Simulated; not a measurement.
# The crystal structure of BaPtP

BaPtP in the cubic space group P2₁3, with a = 6.454 Å. The picture shows the structure after relaxing cell and atoms with LDA.

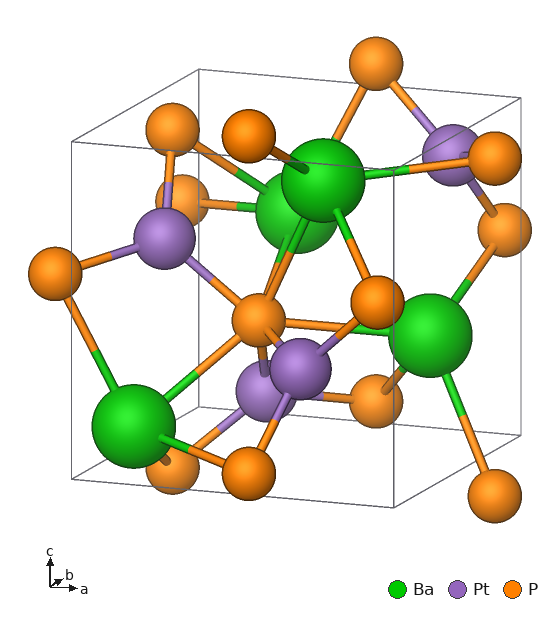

Thin lines mark the conventional cell. Atoms beyond the cell are drawn where they complete the neighbours of those inside.

Each Ba has four P neighbours, 3.11–3.23 Å away. Each Pt has three P neighbours, 2.33 Å away, in a flat triangle. Each P is bound to four Ba and three Pt. The bonds link all atoms into one three-dimensional net.

With 4 formula units in a cell of 268.8 Å³ the density is 8.98 g/cm³.

Run time: 44 s on 8 threads of Arm Neoverse V2, shared host (cell relaxation, LDA, BaPPt, 12 atoms, k-mesh 6×6×6, cutoff 420 eV).
